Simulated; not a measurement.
**Run report: W18S35Br, field-gradient calculation (part 1 of 3)**

System: W18S35Br (defect cell, 54 atoms in the cell).
Method: DFT, PBE, plane waves, PAW, spin-polarised.

The structure derives from an entry of the Crystallography Open Database. Figures and captions count atoms from 1; the log counts them from 0 in places.

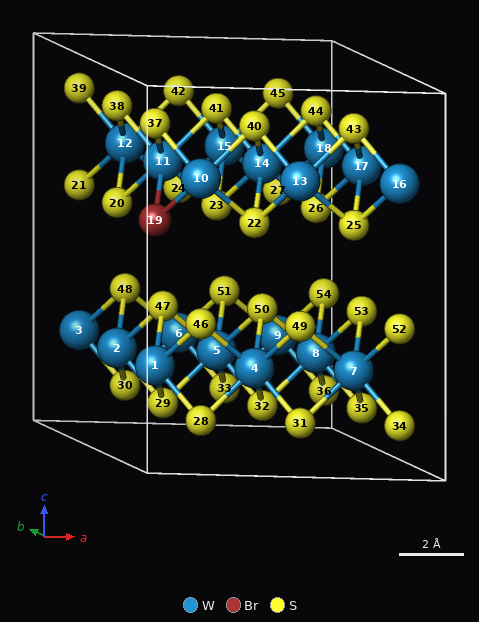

The structure as given in the input (ball-and-stick view of the cell of the calculation, seen slightly off an axis; atoms are numbered from 1 in the order of the input). Near neighbours in the crystal (not all of them lie inside the picture): W has 6 S at 2.41 Å; W has 1 Br at 2.41 Å and 5 S at 2.41 Å; Br has 3 W at 2.41 Å; S has 3 W at 2.41 Å.

**The input**
```yaml
crystal:
  lattice:
    - [9.54, 0.0, 0.0]
    - [-4.77, 8.261882352, 0.0]
    - [0.0, 0.0, 12.5]
  atoms:
    - { symbol: W, position: [0.1111111111, 0.2222222222, 0.25] }
    - { symbol: W, position: [0.1111111111, 0.5555555556, 0.25] }
    - { symbol: W, position: [0.1111111111, 0.8888888889, 0.25] }
    - { symbol: W, position: [0.4444444444, 0.2222222222, 0.25] }
    - { symbol: W, position: [0.4444444444, 0.5555555556, 0.25] }
    - { symbol: W, position: [0.4444444444, 0.8888888889, 0.25] }
    - { symbol: W, position: [0.7777777778, 0.2222222222, 0.25] }
    - { symbol: W, position: [0.7777777778, 0.5555555556, 0.25] }
    - { symbol: W, position: [0.7777777778, 0.8888888889, 0.25] }
    - { symbol: W, position: [0.2222222222, 0.1111111111, 0.75] }
    - { symbol: W, position: [0.2222222222, 0.4444444444, 0.75] }
    - { symbol: W, position: [0.2222222222, 0.7777777778, 0.75] }
    - { symbol: W, position: [0.5555555556, 0.1111111111, 0.75] }
    - { symbol: W, position: [0.5555555556, 0.4444444444, 0.75] }
    - { symbol: W, position: [0.5555555556, 0.7777777778, 0.75] }
    - { symbol: W, position: [0.8888888889, 0.1111111111, 0.75] }
    - { symbol: W, position: [0.8888888889, 0.4444444444, 0.75] }
    - { symbol: W, position: [0.8888888889, 0.7777777778, 0.75] }
    - { symbol: Br, position: [0.1111111111, 0.2222222222, 0.625], spin: 1.0 }
    - { symbol: S, position: [0.1111111111, 0.5555555556, 0.625] }
    - { symbol: S, position: [0.1111111111, 0.8888888889, 0.625] }
    - { symbol: S, position: [0.4444444444, 0.2222222222, 0.625] }
    - { symbol: S, position: [0.4444444444, 0.5555555556, 0.625] }
    - { symbol: S, position: [0.4444444444, 0.8888888889, 0.625] }
    - { symbol: S, position: [0.7777777778, 0.2222222222, 0.625] }
    - { symbol: S, position: [0.7777777778, 0.5555555556, 0.625] }
    - { symbol: S, position: [0.7777777778, 0.8888888889, 0.625] }
    - { symbol: S, position: [0.2222222222, 0.1111111111, 0.125] }
    - { symbol: S, position: [0.2222222222, 0.4444444444, 0.125] }
    - { symbol: S, position: [0.2222222222, 0.7777777778, 0.125] }
    - { symbol: S, position: [0.5555555556, 0.1111111111, 0.125] }
    - { symbol: S, position: [0.5555555556, 0.4444444444, 0.125] }
    - { symbol: S, position: [0.5555555556, 0.7777777778, 0.125] }
    - { symbol: S, position: [0.8888888889, 0.1111111111, 0.125] }
    - { symbol: S, position: [0.8888888889, 0.4444444444, 0.125] }
    - { symbol: S, position: [0.8888888889, 0.7777777778, 0.125] }
    - { symbol: S, position: [0.1111111111, 0.2222222222, 0.875] }
    - { symbol: S, position: [0.1111111111, 0.5555555556, 0.875] }
    - { symbol: S, position: [0.1111111111, 0.8888888889, 0.875] }
    - { symbol: S, position: [0.4444444444, 0.2222222222, 0.875] }
    - { symbol: S, position: [0.4444444444, 0.5555555556, 0.875] }
    - { symbol: S, position: [0.4444444444, 0.8888888889, 0.875] }
    - { symbol: S, position: [0.7777777778, 0.2222222222, 0.875] }
    - { symbol: S, position: [0.7777777778, 0.5555555556, 0.875] }
    - { symbol: S, position: [0.7777777778, 0.8888888889, 0.875] }
    - { symbol: S, position: [0.2222222222, 0.1111111111, 0.375] }
    - { symbol: S, position: [0.2222222222, 0.4444444444, 0.375] }
    - { symbol: S, position: [0.2222222222, 0.7777777778, 0.375] }
    - { symbol: S, position: [0.5555555556, 0.1111111111, 0.375] }
    - { symbol: S, position: [0.5555555556, 0.4444444444, 0.375] }
    - { symbol: S, position: [0.5555555556, 0.7777777778, 0.375] }
    - { symbol: S, position: [0.8888888889, 0.1111111111, 0.375] }
    - { symbol: S, position: [0.8888888889, 0.4444444444, 0.375] }
    - { symbol: S, position: [0.8888888889, 0.7777777778, 0.375] }
magnetization:
  spin_polarized: true
kpoints:
  mp_grid: { grid: [3, 3, 2] }
scf:
  occupations: { method: fermi_dirac, width: 0.01 }
hamiltonian:
  xc: pbe
  pseudopotentials: { kind: paw }
output:
  forces: true
  stress: true
  populations: true
  efg:
    quadrupole_moments_barn: { Br: 0.2579, S: -0.0694 }
    contact_densities: true
basis:
  ecutwfc: "40.4 Ry"
```

Run as:
```bash
dft run input.yaml --threads 4 --pin off --max-ram 10240MiB --backend cpu --events-out ev --progress --plain --runs-dir out
```

**Log**
```
W: output.efg is read without spin–orbit coupling, which moves field gradients at and beside such atoms by some per cent and up to a factor of two; PAW files take it under magnetization.noncollinear and magnetization.spin_orbit
Engine: dft, aarch64-unknown-linux-gnu
Pseudopotentials: kind: paw
Pseudopotential: W, paw, valence charge 14, recommended cutoff 420 eV (normal), W.paw
Pseudopotential: Br, paw, valence charge 7, recommended cutoff 420 eV (normal), Br.paw
Pseudopotential: S, paw, valence charge 6, recommended cutoff 420 eV (normal), S.paw
Functional definition: PBE
  parameter kappa = 0.804
  parameter beta = 0.06672455060314922
  exchange = pbe_x(kappa = kappa, mu = beta*pi^2/3)
  correlation = pbe_c(beta = beta)
Crystal: 54 atoms, lattice volume = 985.229 Å³
Basis set: ecut = 549.6700021689576 eV, 28835 PW (Γ), exchange–correlation on 150×150×192 points (8 copies of the dense FFT grid, shifted against one another)
Bands: 289, of which v1, the nominal top of the filled ones, is band 235 counted from 1 (234 counted from 0)
Symmetry: 6 space group operations
Space group: P3m1 (ITA 156), of the structure as read, at distance tolerance 1.0e-4 Å
Magnetic group: BNS 156.49 (UNI 1279), of the structure as read, at distance tolerance 1.0e-4 Å
k-points: 6 of 18 (time reversal used)
Non-local potential: W, projectors of the file, l = 0: 3, l = 1: 2, l = 2: 2, l = 3: 1
Non-local potential: Br, projectors of the file, l = 0: 2, l = 1: 2, l = 2: 2
Non-local potential: S, projectors of the file, l = 0: 2, l = 1: 2, l = 2: 2
PAW form: soft (Blöchl's): semilocal exchange-correlation on the pseudo side does not see the compensation charge
PAW one-centre angular grid: W, 590 points (default); XC on 64 Gauss nodes
PAW one-centre angular grid: Br, 110 points (default); XC on 64 Gauss nodes
PAW one-centre angular grid: S, 110 points (default); XC on 64 Gauss nodes
Starting moments: Σ|m| = 1 μB on 1 of 54 sites
Initial wavefunctions: pseudopotential atomic-orbital guess
Functional: x = pbe(κ = 0.804, μ = 0.2195149727645171), c = pbe(β = 0.06672455060314922)
SCF iter   1: F=—  HF=-221332.799306 eV  |F-HF|=—  |Δ(HF+E_count)|=         —  Δρ=2.48e-2 (↑2.48e-2 ↓2.31e-2)  dr2=3.62e1  dr2_m=1.37e-1  M=0.052 μB ∫|m|=0.166 μB  β_m=0.30  ethr=3.10e-3  ⟨swp⟩=7.7  Hψ=16264  notcnv=0  defer=58
Mixer restart at iter 1: flushing history
preconditioner: auto → Kerker (q_TF=auto, 2.411 Å⁻¹)  [metal: Δε(μ)=0.003 eV  Ē_g=8.706 eV  σ=0.010 eV  W_gap=0.06  n_scr=236 (ndim 8)  ℏωp=21.3 eV  f_vac=0.005  D(μ)=31.74/eV (n_scr^D=236)]
spin=Collinear: Kerker preconditioning applied to the charge; magnetization (m = ρ↑ − ρ↓) channel mixes plain (no charge-response kernel on spin).
SCF iter   2: F=—  HF=-221328.463531 eV  |F-HF|=—  |Δ(HF+E_count)|=    4.34e0  Δρ=1.75e-2 (↑1.75e-2 ↓1.61e-2)  dr2=2.12e1  dr2_m=7.34e-2  M=0.048 μB ∫|m|=0.121 μB  β_m=0.61  ethr=3.10e-3  ⟨swp⟩=2.0  Hψ=4283  notcnv=0  defer=456
preconditioner: auto → Resta (q_TF=auto, 2.411 Å⁻¹)  ε∞=7.2  [insulator: Δε(μ)=0.202 eV  Ē_g=8.568 eV  σ=0.010 eV  W_gap=0.53  n_scr=236 (ndim 8)  ℏωp=21.3 eV  f_vac=0.004  D(μ)=32.25/eV (n_scr^D=236)  ε∞_Penn≈7.2]
spin=Collinear: Resta preconditioning applied to the charge; magnetization (m = ρ↑ − ρ↓) channel mixes plain (no charge-response kernel on spin).
SCF iter   3: F=—  HF=-221323.580748 eV  |F-HF|=—  |Δ(HF+E_count)|=    4.88e0  Δρ=4.98e-3 (↑4.98e-3 ↓4.94e-3)  dr2=1.61e0  dr2_m=1.52e-3  M=0.020 μB ∫|m|=0.085 μB  β_m=0.65  ethr=3.10e-3  ⟨swp⟩=3.2  Hψ=5803  notcnv=0  defer=456
SCF iter   4: F=—  HF=-221323.437565 eV  |F-HF|=—  |Δ(HF+E_count)|=   1.43e-1  Δρ=2.33e-3 (↑2.31e-3 ↓2.33e-3)  dr2=7.26e-1  dr2_m=2.40e-5  M=0.008 μB ∫|m|=0.017 μB  β_m=0.64  ethr=3.44e-4  ⟨swp⟩=3.0  Hψ=5888  notcnv=0  defer=456
SCF iter   5: F=—  HF=-221323.463709 eV  |F-HF|=—  |Δ(HF+E_count)|=   2.61e-2  Δρ=1.27e-3 (↑1.27e-3 ↓1.24e-3)  dr2=1.29e-1  dr2_m=7.20e-5  M=0.003 μB ∫|m|=0.011 μB  β_m=0.77  ethr=1.55e-4  ⟨swp⟩=3.4  Hψ=4730  notcnv=0  defer=457
SCF iter   6: F=—  HF=-221323.497532 eV  |F-HF|=—  |Δ(HF+E_count)|=   3.38e-2  Δρ=4.22e-4 (↑4.22e-4 ↓4.15e-4)  dr2=2.10e-2  dr2_m=2.26e-6  M=-0.000 μB ∫|m|=0.001 μB  β_m=0.81  ethr=2.75e-5  ⟨swp⟩=2.7  Hψ=5983  notcnv=0  defer=474
SCF iter   7: F=—  HF=-221323.502389 eV  |F-HF|=—  |Δ(HF+E_count)|=   4.86e-3  Δρ=2.06e-4 (↑2.06e-4 ↓2.06e-4)  dr2=5.04e-3  dr2_m=1.73e-7  M=-0.001 μB ∫|m|=0.002 μB  β_m=0.83  ethr=4.47e-6  ⟨swp⟩=3.0  Hψ=5653  notcnv=0  defer=484
SCF iter   8: F=—  HF=-221323.503880 eV  |F-HF|=—  |Δ(HF+E_count)|=   1.49e-3  Δρ=1.11e-4 (↑1.11e-4 ↓1.11e-4)  dr2=1.59e-3  dr2_m=1.50e-8  M=-0.001 μB ∫|m|=0.001 μB  β_m=0.76  ethr=1.07e-6  ⟨swp⟩=2.0  Hψ=5244  notcnv=0  defer=484
SCF iter   9: F=—  HF=-221323.504059 eV  |F-HF|=—  |Δ(HF+E_count)|=   1.79e-4  Δρ=4.33e-5 (↑4.33e-5 ↓4.32e-5)  dr2=1.74e-4  dr2_m=6.38e-9  M=-0.001 μB ∫|m|=0.001 μB  β_m=0.82  ethr=3.39e-7  ⟨swp⟩=2.0  Hψ=4972  notcnv=0  defer=484
SCF iter  10: F=—  HF=-221323.504187 eV  |F-HF|=—  |Δ(HF+E_count)|=   1.28e-4  Δρ=1.66e-5 (↑1.64e-5 ↓1.66e-5)  dr2=1.97e-5  dr2_m=6.33e-10  M=-0.000 μB ∫|m|=0.000 μB  β_m=0.85  ethr=3.71e-8  ⟨swp⟩=2.0  Hψ=5424  notcnv=0  defer=484
SCF iter  11: F=—  HF=-221323.504199 eV  |F-HF|=—  |Δ(HF+E_count)|=   1.17e-5  Δρ=5.43e-6 (↑5.43e-6 ↓5.39e-6)  dr2=2.18e-6  dr2_m=3.11e-10  M=-0.000 μB ∫|m|=0.000 μB  β_m=0.91  ethr=4.21e-9  ⟨swp⟩=2.1  Hψ=5425  notcnv=0  defer=484
SCF iter  12: F=—  HF=-221323.504201 eV  |F-HF|=—  |Δ(HF+E_count)|=   2.51e-6  Δρ=4.03e-6 (↑4.03e-6 ↓4.01e-6)  dr2=1.97e-6  dr2_m=9.97e-11  M=-0.000 μB ∫|m|=0.000 μB  β_m=0.77  ethr=4.65e-10  ⟨swp⟩=2.1  Hψ=5425  notcnv=0  defer=484
SCF iter  13: F=—  HF=-221323.504201 eV  |F-HF|=—  |Δ(HF+E_count)|=   4.04e-8  Δρ=1.25e-6 (↑1.20e-6 ↓1.25e-6)  dr2=1.33e-7  dr2_m=7.11e-11  M=-0.000 μB ∫|m|=0.000 μB  β_m=0.87  ethr=4.21e-10  ⟨swp⟩=2.0  Hψ=4584  notcnv=0  defer=484
SCF iter  14: F=-221323.504201 eV  HF=-221323.504201 eV  |F-HF|=6.66e-8  |Δ(HF+E_count)|=   8.19e-8  Δρ=7.71e-7 (↑7.71e-7 ↓7.18e-7)  dr2=8.25e-8  dr2_m=3.05e-11  M=-0.000 μB ∫|m|=0.000 μB  ethr=2.13e-11  ⟨swp⟩=11.3  Hψ=16968  notcnv=0
SCF 1 converged in 14 iterations: F = -221323.504201 eV  dr2 = 8.25e-8
  greatest PAW one-centre occupation: 1.000 electrons in one spin orbital (limit 2), on the W atom at site 5 (counted from 0), in its partial waves of l = 0
```

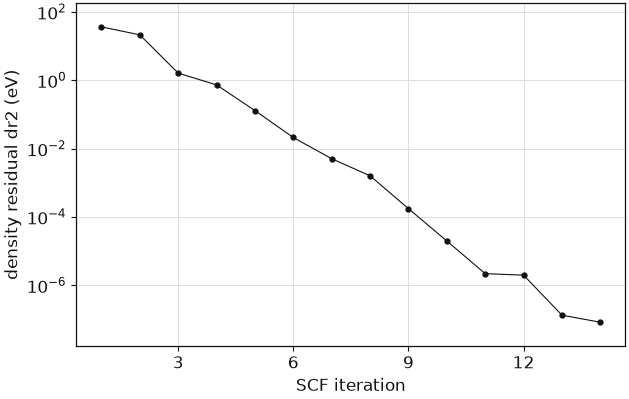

Convergence of the self-consistent field: density residual dr2 against the SCF iteration. The residual falls at every step.

```
WARN: the starting moments were not kept: the SCF closed with an absolute magnetisation of 1.1e-4 μB, where they sum to 1 μB in size (1 site). That is at most 0.1 of that sum. Measured as dr2_m measures the in/out step, that magnetisation stands 1.9e-10 eV from none, at or under the dr2_threshold of 1.0e-7 eV: it is no larger than a step whose dr2_m would equal this threshold. The system may hold no moment; this SCF shows only that its start led to no more than that. To try another start: raise the starting moments (crystal.atoms[].spin, magnetization.per_species, magnetization.initial_magnetization, or on a non-collinear deck that types none of these the spinor_matrix: blocks that start its atoms; where the total moment is fixed, keep their sum and leave initial_magnetization as it is; typed ones take the place of any that the run laid by itself, positive ones on a crystal's lanthanoids without a Hubbard term where scf.initial_density.shell_occupations: [] is typed) or, if the notice of its spin-set hold's release reads "site moments contracting" or "site moments show no strong build", lengthen the hold (scf.mixing.spin_hold: { on: { confirm: 4 } }). Each may lead to a state that holds a moment. A second SCF, from the converged charge density, with the starting moments and any scf.initial_density.shell_occupations laid on it anew, would have followed, and was not run: the deck does not ask for one (magnetization.retry_lost_moments is false, the default). To let it run, set magnetization.retry_lost_moments: true and run the deck again, where that key's refused combinations let it; where memory then withholds it, that run's warning says so.
SCF converged after 14 iterations
Magnetization: -0.0001 μB (234.4999 up, 234.5001 down)
Absolute magnetization: 0.0001 μB (∫|ρ↑−ρ↓|, with the PAW one-centre terms)
Spin contamination: 0.0000 ħ² per cell (⟨S²⟩ above its minimum at these occupations)
Per-site moments (μB) at R_I (Å): [(-1.5529960542934606e-6, 0.9944763544723734), (-1.416694947825821e-6, 0.9944763545156293), (-1.4166949478879697e-6, 0.9944763545156292), (-1.4166949478551968e-6, 0.9944763545156293), (-1.4166949478514012e-6, 0.9944763545156293), (-1.2212466222645066e-6, 0.9944763545588853), (-1.4166949479183234e-6, 0.9944763545156293), (-1.5154798660034868e-6, 0.9944763545588855), (-1.4166949479752419e-6, 0.9944763545156295), (-7.1703178502427265e-6, 0.9944763544723736), (-7.17031785017233e-6, 0.9944763544723736), (-4.42785648378356e-6, 0.9944763545156292), (-4.427856483606599e-6, 0.9944763545156293), (-4.303712083044257e-6, 0.9944763545588855), (-4.427856483842308e-6, 0.9944763545156293), (-7.170317850227686e-6, 0.9944763544723734), (-4.303712082931204e-6, 0.9944763545588855), (-4.30371208318748e-6, 0.9944763545588852), (-8.607250191358589e-7, 0.9944763544723734), (-3.1345156747872683e-7, 0.9944763545156293), (-3.1345156758088197e-7, 0.9944763545156292), (-3.1345156746921926e-7, 0.9944763545156293), (-3.13451567502979e-7, 0.9944763545156293), (-1.4684147920000605e-7, 0.9944763545588853), (-3.1345156750869136e-7, 0.9944763545156293), (-3.984591787926268e-8, 0.9944763545588855), (-3.134515675913034e-7, 0.9944763545156295), (-2.2796668617900352e-7, 0.9944763544723736), (-2.279666861776465e-7, 0.9944763544723736), (-2.1665690502594095e-7, 0.9944763545156292), (-2.1665690498358273e-7, 0.9944763545156293), (-2.3047858200677497e-7, 0.9944763545588855), (-2.1665690507134668e-7, 0.9944763545156293), (-2.2796668612948984e-7, 0.9944763544723734), (-2.3047858200666514e-7, 0.9944763545588855), (-2.30478582056849e-7, 0.9944763545588852), (-3.890983222982701e-7, 0.9944763544723734), (-2.3312683463630817e-7, 0.9944763545156293), (-2.3312683479747324e-7, 0.9944763545156292), (-2.3312683470958303e-7, 0.9944763545156293), (-2.3312683467364726e-7, 0.9944763545156293), (-9.50846069964618e-8, 0.9944763545588853), (-2.3312683473979506e-7, 0.9944763545156293), (-8.79467197307476e-8, 0.9944763545588855), (-2.331268347905012e-7, 0.9944763545156295), (-2.4475928705847506e-7, 0.9944763544723736), (-2.4475928708648136e-7, 0.9944763544723736), (-2.2084929195649096e-7, 0.9944763545156292), (-2.2084929192919426e-7, 0.9944763545156293), (-2.450957324973942e-7, 0.9944763545588855), (-2.208492920051755e-7, 0.9944763545156293), (-2.447592870535589e-7, 0.9944763544723734), (-2.4509573246719105e-7, 0.9944763545588855), (-2.450957324501832e-7, 0.9944763545588852)]
Free energy (F): -221323.504201 eV
Harris-Foulkes:  -221323.504201 eV  (|F-HF|=6.66e-8)
Internal energy: -221323.493315 eV  (E = F + TS)
E sigma→0 (E₀):  -221323.498758 eV
Entropy (-TS):   -0.010887 eV (-0.202 meV/atom)
Fermi energy:    12.430710 eV
--- Per-component energies (eV) ---
  E_band       = -3535.499019
  E_kinetic    = 12029.446353
  E_local      = -32806.395218  (includes V_loc(G=0)·N_el)
  E_nonlocal   = 1076.503417
  E_hartree    = 13047.636202
  E_xc         = -8489.082595
  E_vxc        = -7490.917102  (∫ρ·V_xc dr)
  E_paw        = -177383.791279  (= ΣΔE_a)
  E_vpaw       = -2439.403521  (= ΣTr[D̂ρ^β])
  E_aug_tail   = -0.000355  (compensation charges beyond the density's cutoff)
  E_ewald      = -28797.809838
  E_smearing   = -0.010887  (= −TS)
  E_closure    = 0.000000  (closes the sum)
  Σ components = -221323.504201   (vs F -221323.504201, Δ=0.00e0)
```

Cost: a run of the calculation behind this (54 atoms in its input) took 9.8 min of wall time on 4 threads of Arm Neoverse N1, with a peak memory of 8.3 GiB. The host was shared with other jobs. The program was a development build.
